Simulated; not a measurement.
# B₂SiH (quartet): PBE, BLYP, r2SCAN, B97M-V, PBE0, B3LYP over vertical spin and charge gaps, def2-QZVPP

Aim: run B₂SiH (quartet) with these functionals over vertical spin and charge gaps, and hold them against the top wave-function level at the same points.

The runs use an electronic-structure code, Gaussian basis; def2-QZVPP, all electrons in the functionals.

The runs, in order: PBE, BLYP, r2SCAN, B97M-V, PBE0, B3LYP, at charge 0, quartet; charge 0, doublet; charge 0, sextet; charge 1, triplet; charge 1, quintet.

### 1 The system

The geometry is a PBE0/def2-TZVP stationary point (not a proven minimum).

4 atoms, charge 0, spin multiplicity 4.

Atoms are counted from 1 here; the program's logs count them from 0.

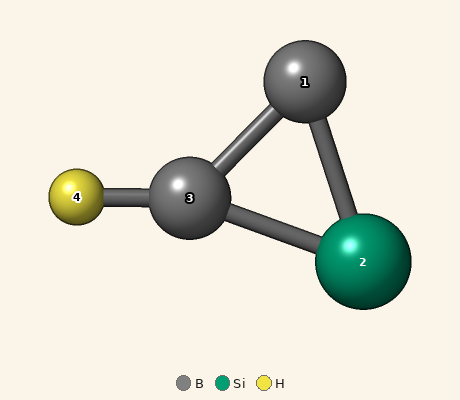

The structure; boron grey, silicon teal, hydrogen yellow; atoms are numbered from 1 in the order of the file.

No dispersion term is added; B97M-V holds VV10 nonlocal correlation. B3LYP takes the VWN-RPA correlation.

The geometry shown and the zero of energy belong to the point charge 0, quartet. The yardstick, UCCSD(T), and other wave-function levels (R restricted, U unrestricted, valence and pair active spaces) come from earlier runs.

### 2 PBE, charge 0, quartet

File in.yaml:

```yaml
crystal:
  periodic: [false, false, false]
  atoms:
    - {symbol: B, position_ang: [0.000000, -1.102278, -0.760213]}
    - {symbol: Si, position_ang: [0.000000, 0.151019, 0.792273]}
    - {symbol: B, position_ang: [0.000000, 0.594686, -1.102049]}
    - {symbol: H, position_ang: [0.000000, 1.236325, -2.101784]}
basis:
  gaussian: {orbitals: "def2-QZVPP.json"}
magnetization: {spin_polarized: true, initial_magnetization: 3}
hamiltonian: {xc: {name: PBE}}
output: {orbitals: {seedname: orbitals}}
```

The run is started by

```sh
$ dft run in.yaml --threads 1 --pin off --events-out ev --progress --plain --max-ram 2393MiB
```

Output, shortened:

```text
Functional definition: PBE
  name "PBE"
  cite "Perdew, Burke & Ernzerhof, Phys. Rev. Lett. 77, 3865 (1996) doi:10.1103/PhysRevLett.77.3865"
  parent pbe
[...]
805 factors; their error is unknown
[...]
mean field -9235.02794298 eV, -339.3810171778 hartree, gradient 8.7e-6 eV, S^2 3.755599; 7 other end points of the search recorded, 0 dependent functions left out
reference -9235.02798746 eV, -339.3810188122 hartree; 14, 11 occupied and 200, 203 virtual orbitals, 805 factors
Total energy: -9235.02798746 eV, -339.3810188122 hartree
```

It took 17 s on 1 thread of Arm Neoverse V2, shared host; peak memory 0.46 GiB.

From the report: ⟨S²⟩ of the determinant 3.756 (pure quartet: 3.75).

### 3 PBE, charge 0, doublet

Changes to in.yaml since step 2:

```diff
@@ -9,3 +9,3 @@
   gaussian: {orbitals: "def2-QZVPP.json"}
-magnetization: {spin_polarized: true, initial_magnetization: 3}
+magnetization: {spin_polarized: true, initial_magnetization: 1}
 hamiltonian: {xc: {name: PBE}}
```

Same command.

Output, shortened:

```text
Functional definition: PBE
  name "PBE"
  cite "Perdew, Burke & Ernzerhof, Phys. Rev. Lett. 77, 3865 (1996) doi:10.1103/PhysRevLett.77.3865"
  parent pbe
[...]
805 factors; their error is unknown
[...]
mean field -9236.08451250 eV, -339.4198453913 hartree, gradient 3.5e-5 eV, S^2 0.771388; 13 other end points of the search recorded, 0 dependent functions left out
reference -9236.08455261 eV, -339.4198468655 hartree; 13, 12 occupied and 201, 202 virtual orbitals, 805 factors
Total energy: -9236.08455261 eV, -339.4198468655 hartree
```

Wall time 29 s (1 thread of Arm Neoverse V2, shared host); peak memory 0.49 GiB.

From the report: ⟨S²⟩ of the determinant 0.771 (pure doublet: 0.75).

From charge 0, quartet: -101.9 kJ/mol.

### 4 PBE, charge 0, sextet

Changes to in.yaml since step 3:

```diff
@@ -9,3 +9,3 @@
   gaussian: {orbitals: "def2-QZVPP.json"}
-magnetization: {spin_polarized: true, initial_magnetization: 1}
+magnetization: {spin_polarized: true, initial_magnetization: 5}
 hamiltonian: {xc: {name: PBE}}
```

The command is unchanged.

Output, shortened:

```text
Functional definition: PBE
  name "PBE"
  cite "Perdew, Burke & Ernzerhof, Phys. Rev. Lett. 77, 3865 (1996) doi:10.1103/PhysRevLett.77.3865"
  parent pbe
[...]
805 factors; their error is unknown
[...]
mean field -9231.76425055 eV, -339.2610786931 hartree, gradient 4.2e-5 eV, S^2 8.753829; 5 other end points of the search recorded, 0 dependent functions left out
reference -9231.76429777 eV, -339.2610804285 hartree; 15, 10 occupied and 199, 204 virtual orbitals, 805 factors
Total energy: -9231.76429777 eV, -339.2610804285 hartree
```

Wall time 15 s (1 thread of Arm Neoverse V2, shared host); peak memory 0.45 GiB.

From the report: ⟨S²⟩ of the determinant 8.754 (pure sextet: 8.75).

From charge 0, quartet: +314.9 kJ/mol.

### 5 PBE, charge 1, triplet

Changes to in.yaml since step 4:

```diff
@@ -9,3 +9,4 @@
   gaussian: {orbitals: "def2-QZVPP.json"}
-magnetization: {spin_polarized: true, initial_magnetization: 5}
+total_charge: 1
+magnetization: {spin_polarized: true, initial_magnetization: 2}
 hamiltonian: {xc: {name: PBE}}
```

Launched as before.

Output, shortened:

```text
Functional definition: PBE
  name "PBE"
  cite "Perdew, Burke & Ernzerhof, Phys. Rev. Lett. 77, 3865 (1996) doi:10.1103/PhysRevLett.77.3865"
  parent pbe
[...]
805 factors; their error is unknown
[...]
mean field -9227.00933344 eV, -339.0863387122 hartree, gradient 3.8e-5 eV, S^2 2.023685; 9 other end points of the search recorded, 0 dependent functions left out
reference -9227.00937762 eV, -339.0863403359 hartree; 13, 11 occupied and 201, 203 virtual orbitals, 805 factors
Total energy: -9227.00937762 eV, -339.0863403359 hartree
```

It took 20 s on 1 thread of Arm Neoverse V2, shared host; peak memory 0.45 GiB.

From the report: ⟨S²⟩ of the determinant 2.024 (pure triplet: 2.00).

From charge 0, quartet: +773.7 kJ/mol.

### 6 PBE, charge 1, quintet

Changes to in.yaml since step 5:

```diff
@@ -10,3 +10,3 @@
 total_charge: 1
-magnetization: {spin_polarized: true, initial_magnetization: 2}
+magnetization: {spin_polarized: true, initial_magnetization: 4}
 hamiltonian: {xc: {name: PBE}}
```

Launched as before.

Output, shortened:

```text
Functional definition: PBE
  name "PBE"
  cite "Perdew, Burke & Ernzerhof, Phys. Rev. Lett. 77, 3865 (1996) doi:10.1103/PhysRevLett.77.3865"
  parent pbe
[...]
805 factors; their error is unknown
[...]
mean field -9225.52565964 eV, -339.0318147060 hartree, gradient 3.0e-5 eV, S^2 6.002655; 0 other end points of the search recorded, 0 dependent functions left out
reference -9225.52570666 eV, -339.0318164337 hartree; 14, 10 occupied and 200, 204 virtual orbitals, 805 factors
Total energy: -9225.52570666 eV, -339.0318164337 hartree
```

Wall time 6 s (1 thread of Arm Neoverse V2, shared host); peak memory 0.39 GiB.

From the report: ⟨S²⟩ of the determinant 6.003 (pure quintet: 6.00).

From charge 0, quartet: +916.8 kJ/mol.

### 7 BLYP, charge 0, quartet

Changes to in.yaml since step 6:

```diff
@@ -9,5 +9,3 @@
   gaussian: {orbitals: "def2-QZVPP.json"}
-total_charge: 1
-magnetization: {spin_polarized: true, initial_magnetization: 4}
-hamiltonian: {xc: {name: PBE}}
-output: {orbitals: {seedname: orbitals}}
+magnetization: {spin_polarized: true, initial_magnetization: 3}
+hamiltonian: {xc: {name: BLYP}}
```

Launched as before.

Output, shortened:

```text
Functional definition: BLYP
  name "BLYP"
  cite "Becke, Phys. Rev. A 38, 3098 (1988) doi:10.1103/PhysRevA.38.3098"
  cite "Lee, Yang & Parr, Phys. Rev. B 37, 785 (1988) doi:10.1103/PhysRevB.37.785"
[...]
805 factors; their error is unknown
[...]
mean field -9240.68193415 eV, -339.5887975207 hartree, gradient 2.5e-5 eV, S^2 3.754962; 4 other end points of the search recorded, 0 dependent functions left out
reference -9240.68222606 eV, -339.5888082484 hartree; 14, 11 occupied and 200, 203 virtual orbitals, 805 factors
Total energy: -9240.68222606 eV, -339.5888082484 hartree
```

Run time: 13 s. Hardware: 1 thread of Arm Neoverse V2, shared host; peak memory 0.42 GiB.

From the report: ⟨S²⟩ of the determinant 3.755 (pure quartet: 3.75).

### 8 BLYP, charge 0, doublet

Changes to in.yaml since step 7:

```diff
@@ -9,3 +9,3 @@
   gaussian: {orbitals: "def2-QZVPP.json"}
-magnetization: {spin_polarized: true, initial_magnetization: 3}
+magnetization: {spin_polarized: true, initial_magnetization: 1}
 hamiltonian: {xc: {name: BLYP}}
```

Same command.

Output, shortened:

```text
Functional definition: BLYP
  name "BLYP"
  cite "Becke, Phys. Rev. A 38, 3098 (1988) doi:10.1103/PhysRevA.38.3098"
  cite "Lee, Yang & Parr, Phys. Rev. B 37, 785 (1988) doi:10.1103/PhysRevB.37.785"
[...]
805 factors; their error is unknown
[...]
mean field -9241.77431249 eV, -339.6289416844 hartree, gradient 1.5e-5 eV, S^2 0.762553; 15 other end points of the search recorded, 0 dependent functions left out
reference -9241.77459922 eV, -339.6289522215 hartree; 13, 12 occupied and 201, 202 virtual orbitals, 805 factors
Total energy: -9241.77459922 eV, -339.6289522215 hartree
```

Wall time 33 s (1 thread of Arm Neoverse V2, shared host); peak memory 0.49 GiB.

From the report: ⟨S²⟩ of the determinant 0.763 (pure doublet: 0.75).

From charge 0, quartet: -105.4 kJ/mol.

### 9 BLYP, charge 0, sextet

Changes to in.yaml since step 8:

```diff
@@ -9,3 +9,3 @@
   gaussian: {orbitals: "def2-QZVPP.json"}
-magnetization: {spin_polarized: true, initial_magnetization: 1}
+magnetization: {spin_polarized: true, initial_magnetization: 5}
 hamiltonian: {xc: {name: BLYP}}
```

Same command.

Output, shortened:

```text
Functional definition: BLYP
  name "BLYP"
  cite "Becke, Phys. Rev. A 38, 3098 (1988) doi:10.1103/PhysRevA.38.3098"
  cite "Lee, Yang & Parr, Phys. Rev. B 37, 785 (1988) doi:10.1103/PhysRevB.37.785"
[...]
805 factors; their error is unknown
[...]
mean field -9237.14403763 eV, -339.4587822218 hartree, gradient 7.9e-6 eV, S^2 8.753480; 5 other end points of the search recorded, 0 dependent functions left out
reference -9237.14432989 eV, -339.4587929621 hartree; 15, 10 occupied and 199, 204 virtual orbitals, 805 factors
Total energy: -9237.14432989 eV, -339.4587929621 hartree
```

Wall time 17 s (1 thread of Arm Neoverse V2, shared host); peak memory 0.46 GiB.

From the report: ⟨S²⟩ of the determinant 8.753 (pure sextet: 8.75).

From charge 0, quartet: +341.4 kJ/mol.

### 10 BLYP, charge 1, triplet

Changes to in.yaml since step 9:

```diff
@@ -9,3 +9,4 @@
   gaussian: {orbitals: "def2-QZVPP.json"}
-magnetization: {spin_polarized: true, initial_magnetization: 5}
+total_charge: 1
+magnetization: {spin_polarized: true, initial_magnetization: 2}
 hamiltonian: {xc: {name: BLYP}}
```

Same command.

Output, shortened:

```text
Functional definition: BLYP
  name "BLYP"
  cite "Becke, Phys. Rev. A 38, 3098 (1988) doi:10.1103/PhysRevA.38.3098"
  cite "Lee, Yang & Parr, Phys. Rev. B 37, 785 (1988) doi:10.1103/PhysRevB.37.785"
[...]
805 factors; their error is unknown
[...]
mean field -9232.89466363 eV, -339.3026206075 hartree, gradient 2.6e-5 eV, S^2 2.013959; 11 other end points of the search recorded, 0 dependent functions left out
reference -9232.89496385 eV, -339.3026316405 hartree; 13, 11 occupied and 201, 203 virtual orbitals, 805 factors
Total energy: -9232.89496385 eV, -339.3026316405 hartree
```

Run time: 22 s. Hardware: 1 thread of Arm Neoverse V2, shared host; peak memory 0.45 GiB.

From the report: ⟨S²⟩ of the determinant 2.014 (pure triplet: 2.00).

From charge 0, quartet: +751.4 kJ/mol.

### 11 BLYP, charge 1, quintet

Changes to in.yaml since step 10:

```diff
@@ -10,3 +10,3 @@
 total_charge: 1
-magnetization: {spin_polarized: true, initial_magnetization: 2}
+magnetization: {spin_polarized: true, initial_magnetization: 4}
 hamiltonian: {xc: {name: BLYP}}
```

Same command.

Output, shortened:

```text
Functional definition: BLYP
  name "BLYP"
  cite "Becke, Phys. Rev. A 38, 3098 (1988) doi:10.1103/PhysRevA.38.3098"
  cite "Lee, Yang & Parr, Phys. Rev. B 37, 785 (1988) doi:10.1103/PhysRevB.37.785"
[...]
805 factors; their error is unknown
[...]
mean field -9231.21833728 eV, -339.2410167505 hartree, gradient 3.4e-5 eV, S^2 6.002279; 0 other end points of the search recorded, 0 dependent functions left out
reference -9231.21863636 eV, -339.2410277415 hartree; 14, 10 occupied and 200, 204 virtual orbitals, 805 factors
Total energy: -9231.21863636 eV, -339.2410277415 hartree
```

Run time: 5.5 s. Hardware: 1 thread of Arm Neoverse V2, shared host; peak memory 0.25 GiB.

From the report: ⟨S²⟩ of the determinant 6.002 (pure quintet: 6.00).

From charge 0, quartet: +913.1 kJ/mol.

### 12 r2SCAN, charge 0, quartet

Changes to in.yaml since step 11:

```diff
@@ -9,4 +9,3 @@
   gaussian: {orbitals: "def2-QZVPP.json"}
-total_charge: 1
-magnetization: {spin_polarized: true, initial_magnetization: 4}
-hamiltonian: {xc: {name: BLYP}}
+magnetization: {spin_polarized: true, initial_magnetization: 3}
+hamiltonian: {xc: {name: r2SCAN}}
```

Launched as before.

Output, shortened:

```text
Functional definition: r2SCAN
  name "r2SCAN"
  cite "Furness, Kaplan, Ning, Perdew & Sun, J. Phys. Chem. Lett. 11, 8208 (2020) doi:10.1021/acs.jpclett.0c02405"
  cite "Furness, Kaplan, Ning, Perdew & Sun, J. Phys. Chem. Lett. 11, 9248 (2020) doi:10.1021/acs.jpclett.0c03077"
  parent r2scan
[...]
805 factors; their error is unknown
[...]
mean field -9239.62477356 eV, -339.5499475859 hartree, gradient 4.5e-6 eV, S^2 3.762980; 5 other end points of the search recorded, 0 dependent functions left out
reference -9239.62479298 eV, -339.5499482994 hartree; 14, 11 occupied and 200, 203 virtual orbitals, 805 factors
Total energy: -9239.62479298 eV, -339.5499482994 hartree
```

Wall time 32 s (1 thread of Arm Neoverse V2, shared host); peak memory 0.52 GiB.

From the report: ⟨S²⟩ of the determinant 3.763 (pure quartet: 3.75).

### 13 r2SCAN, charge 0, doublet

Changes to in.yaml since step 12:

```diff
@@ -9,3 +9,3 @@
   gaussian: {orbitals: "def2-QZVPP.json"}
-magnetization: {spin_polarized: true, initial_magnetization: 3}
+magnetization: {spin_polarized: true, initial_magnetization: 1}
 hamiltonian: {xc: {name: r2SCAN}}
```

Launched as before.

Output, shortened:

```text
Functional definition: r2SCAN
  name "r2SCAN"
  cite "Furness, Kaplan, Ning, Perdew & Sun, J. Phys. Chem. Lett. 11, 8208 (2020) doi:10.1021/acs.jpclett.0c02405"
  cite "Furness, Kaplan, Ning, Perdew & Sun, J. Phys. Chem. Lett. 11, 9248 (2020) doi:10.1021/acs.jpclett.0c03077"
  parent r2scan
[...]
805 factors; their error is unknown
[...]
mean field -9240.51585995 eV, -339.5826944064 hartree, gradient 9.7e-6 eV, S^2 0.929149; 12 other end points of the search recorded, 0 dependent functions left out
reference -9240.51587878 eV, -339.5826950985 hartree; 13, 12 occupied and 201, 202 virtual orbitals, 805 factors
Total energy: -9240.51587878 eV, -339.5826950985 hartree
```

Run time: 59 s. Hardware: 1 thread of Arm Neoverse V2, shared host; peak memory 0.58 GiB.

From the report: ⟨S²⟩ of the determinant 0.929 (pure doublet: 0.75).

From charge 0, quartet: -86.0 kJ/mol.

### 14 r2SCAN, charge 0, sextet

Changes to in.yaml since step 13:

```diff
@@ -9,3 +9,3 @@
   gaussian: {orbitals: "def2-QZVPP.json"}
-magnetization: {spin_polarized: true, initial_magnetization: 1}
+magnetization: {spin_polarized: true, initial_magnetization: 5}
 hamiltonian: {xc: {name: r2SCAN}}
```

The command is unchanged.

Output, shortened:

```text
Functional definition: r2SCAN
  name "r2SCAN"
  cite "Furness, Kaplan, Ning, Perdew & Sun, J. Phys. Chem. Lett. 11, 8208 (2020) doi:10.1021/acs.jpclett.0c02405"
  cite "Furness, Kaplan, Ning, Perdew & Sun, J. Phys. Chem. Lett. 11, 9248 (2020) doi:10.1021/acs.jpclett.0c03077"
  parent r2scan
[...]
805 factors; their error is unknown
[...]
mean field -9236.50381143 eV, -339.4352543429 hartree, gradient 2.0e-5 eV, S^2 8.758270; 3 other end points of the search recorded, 0 dependent functions left out
reference -9236.50383158 eV, -339.4352550835 hartree; 15, 10 occupied and 199, 204 virtual orbitals, 805 factors
Total energy: -9236.50383158 eV, -339.4352550835 hartree
```

It took 19 s on 1 thread of Arm Neoverse V2, shared host; peak memory 0.43 GiB.

From the report: ⟨S²⟩ of the determinant 8.758 (pure sextet: 8.75).

From charge 0, quartet: +301.1 kJ/mol.

### 15 r2SCAN, charge 1, triplet

Changes to in.yaml since step 14:

```diff
@@ -9,3 +9,4 @@
   gaussian: {orbitals: "def2-QZVPP.json"}
-magnetization: {spin_polarized: true, initial_magnetization: 5}
+total_charge: 1
+magnetization: {spin_polarized: true, initial_magnetization: 2}
 hamiltonian: {xc: {name: r2SCAN}}
```

The command is unchanged.

Output, shortened:

```text
Functional definition: r2SCAN
  name "r2SCAN"
  cite "Furness, Kaplan, Ning, Perdew & Sun, J. Phys. Chem. Lett. 11, 8208 (2020) doi:10.1021/acs.jpclett.0c02405"
  cite "Furness, Kaplan, Ning, Perdew & Sun, J. Phys. Chem. Lett. 11, 9248 (2020) doi:10.1021/acs.jpclett.0c03077"
  parent r2scan
[...]
805 factors; their error is unknown
[...]
mean field -9231.49102040 eV, -339.2510376703 hartree, gradient 2.6e-5 eV, S^2 2.187963; 7 other end points of the search recorded, 0 dependent functions left out
reference -9231.49103694 eV, -339.2510382780 hartree; 13, 11 occupied and 201, 203 virtual orbitals, 805 factors
Total energy: -9231.49103694 eV, -339.2510382780 hartree
```

Run time: 41 s. Hardware: 1 thread of Arm Neoverse V2, shared host; peak memory 0.53 GiB.

From the report: ⟨S²⟩ of the determinant 2.188 (pure triplet: 2.00).

From charge 0, quartet: +784.8 kJ/mol.

### 16 r2SCAN, charge 1, quintet

Changes to in.yaml since step 15:

```diff
@@ -10,3 +10,3 @@
 total_charge: 1
-magnetization: {spin_polarized: true, initial_magnetization: 2}
+magnetization: {spin_polarized: true, initial_magnetization: 4}
 hamiltonian: {xc: {name: r2SCAN}}
```

Launched as before.

Output, shortened:

```text
Functional definition: r2SCAN
  name "r2SCAN"
  cite "Furness, Kaplan, Ning, Perdew & Sun, J. Phys. Chem. Lett. 11, 8208 (2020) doi:10.1021/acs.jpclett.0c02405"
  cite "Furness, Kaplan, Ning, Perdew & Sun, J. Phys. Chem. Lett. 11, 9248 (2020) doi:10.1021/acs.jpclett.0c03077"
  parent r2scan
[...]
805 factors; their error is unknown
[...]
mean field -9230.20390978 eV, -339.2037372275 hartree, gradient 8.0e-5 eV, S^2 6.005860; 3 other end points of the search recorded, 0 dependent functions left out
reference -9230.20392686 eV, -339.2037378551 hartree; 14, 10 occupied and 200, 204 virtual orbitals, 805 factors
Total energy: -9230.20392686 eV, -339.2037378551 hartree
```

Run time: 13 s. Hardware: 1 thread of Arm Neoverse V2, shared host; peak memory 0.29 GiB.

From the report: ⟨S²⟩ of the determinant 6.006 (pure quintet: 6.00).

From charge 0, quartet: +909.0 kJ/mol.

### 17 B97M-V, charge 0, quartet

Changes to in.yaml since step 16:

```diff
@@ -9,4 +9,3 @@
   gaussian: {orbitals: "def2-QZVPP.json"}
-total_charge: 1
-magnetization: {spin_polarized: true, initial_magnetization: 4}
-hamiltonian: {xc: {name: r2SCAN}}
+magnetization: {spin_polarized: true, initial_magnetization: 3}
+hamiltonian: {xc: {name: B97M-V}}
```

Launched as before.

Output, shortened:

```text
Functional definition: B97M-V
  name "B97M-V"
  cite "Mardirossian & Head-Gordon, J. Chem. Phys. 142, 074111 (2015) doi:10.1063/1.4907719"
  cite "Becke, J. Chem. Phys. 107, 8554 (1997) doi:10.1063/1.475007"
  cite "Vydrov & Van Voorhis, J. Chem. Phys. 133, 244103 (2010) doi:10.1063/1.3521275"
  # Of w^i u^j: cxij and so on, Table III.
[...]
  gx(w, u) = cx00 + cx01*u + cx02*u^2 + (cx10 + cx11*u)*w
[...]
  gos(w, u) = cos00 + cos01*u + cos03*u^3 + cos10*w + cos32*w^3*u^2
[...]
      + integral(e_c_pw_mod_opposite_spin*gos(b97_w_opposite, b97_u_opposite)) + vv10(b, c)
805 factors; their error is unknown
[...]
mean field -9239.98503086 eV, -339.5631867975 hartree, gradient 2.2e-5 eV, S^2 3.759739; 4 other end points of the search recorded, 0 dependent functions left out
reference -9239.98509524 eV, -339.5631891631 hartree; 14, 11 occupied and 200, 203 virtual orbitals, 805 factors
Total energy: -9239.98509524 eV, -339.5631891631 hartree
```

It took 36 s on 1 thread of Arm Neoverse V2, shared host; peak memory 0.53 GiB.

From the report: ⟨S²⟩ of the determinant 3.760 (pure quartet: 3.75).

### 18 B97M-V, charge 0, doublet

Changes to in.yaml since step 17:

```diff
@@ -9,3 +9,3 @@
   gaussian: {orbitals: "def2-QZVPP.json"}
-magnetization: {spin_polarized: true, initial_magnetization: 3}
+magnetization: {spin_polarized: true, initial_magnetization: 1}
 hamiltonian: {xc: {name: B97M-V}}
```

The command is unchanged.

Output, shortened:

```text
Functional definition: B97M-V
  name "B97M-V"
  cite "Mardirossian & Head-Gordon, J. Chem. Phys. 142, 074111 (2015) doi:10.1063/1.4907719"
  cite "Becke, J. Chem. Phys. 107, 8554 (1997) doi:10.1063/1.475007"
  cite "Vydrov & Van Voorhis, J. Chem. Phys. 133, 244103 (2010) doi:10.1063/1.3521275"
  # Of w^i u^j: cxij and so on, Table III.
[...]
  gx(w, u) = cx00 + cx01*u + cx02*u^2 + (cx10 + cx11*u)*w
[...]
  gos(w, u) = cos00 + cos01*u + cos03*u^3 + cos10*w + cos32*w^3*u^2
[...]
      + integral(e_c_pw_mod_opposite_spin*gos(b97_w_opposite, b97_u_opposite)) + vv10(b, c)
805 factors; their error is unknown
[...]
mean field -9240.82425314 eV, -339.5940276473 hartree, gradient 1.1e-5 eV, S^2 0.792972; 13 other end points of the search recorded, 0 dependent functions left out
reference -9240.82431275 eV, -339.5940298381 hartree; 13, 12 occupied and 201, 202 virtual orbitals, 805 factors
Total energy: -9240.82431275 eV, -339.5940298381 hartree
```

It took 96 s on 1 thread of Arm Neoverse V2, shared host; peak memory 0.7 GiB.

From the report: ⟨S²⟩ of the determinant 0.793 (pure doublet: 0.75).

From charge 0, quartet: -81.0 kJ/mol.

### 19 B97M-V, charge 0, sextet

Changes to in.yaml since step 18:

```diff
@@ -9,3 +9,3 @@
   gaussian: {orbitals: "def2-QZVPP.json"}
-magnetization: {spin_polarized: true, initial_magnetization: 1}
+magnetization: {spin_polarized: true, initial_magnetization: 5}
 hamiltonian: {xc: {name: B97M-V}}
```

Same command.

Output, shortened:

```text
Functional definition: B97M-V
  name "B97M-V"
  cite "Mardirossian & Head-Gordon, J. Chem. Phys. 142, 074111 (2015) doi:10.1063/1.4907719"
  cite "Becke, J. Chem. Phys. 107, 8554 (1997) doi:10.1063/1.475007"
  cite "Vydrov & Van Voorhis, J. Chem. Phys. 133, 244103 (2010) doi:10.1063/1.3521275"
  # Of w^i u^j: cxij and so on, Table III.
[...]
  gx(w, u) = cx00 + cx01*u + cx02*u^2 + (cx10 + cx11*u)*w
[...]
  gos(w, u) = cos00 + cos01*u + cos03*u^3 + cos10*w + cos32*w^3*u^2
[...]
      + integral(e_c_pw_mod_opposite_spin*gos(b97_w_opposite, b97_u_opposite)) + vv10(b, c)
805 factors; their error is unknown
[...]
mean field -9236.58676437 eV, -339.4383028072 hartree, gradient 3.8e-5 eV, S^2 8.758408; 5 other end points of the search recorded, 0 dependent functions left out
reference -9236.58683105 eV, -339.4383052578 hartree; 15, 10 occupied and 199, 204 virtual orbitals, 805 factors
Total energy: -9236.58683105 eV, -339.4383052578 hartree
```

It took 38 s on 1 thread of Arm Neoverse V2, shared host; peak memory 0.58 GiB.

From the report: ⟨S²⟩ of the determinant 8.758 (pure sextet: 8.75).

From charge 0, quartet: +327.9 kJ/mol.

(Part 1 of 2 ends here.)
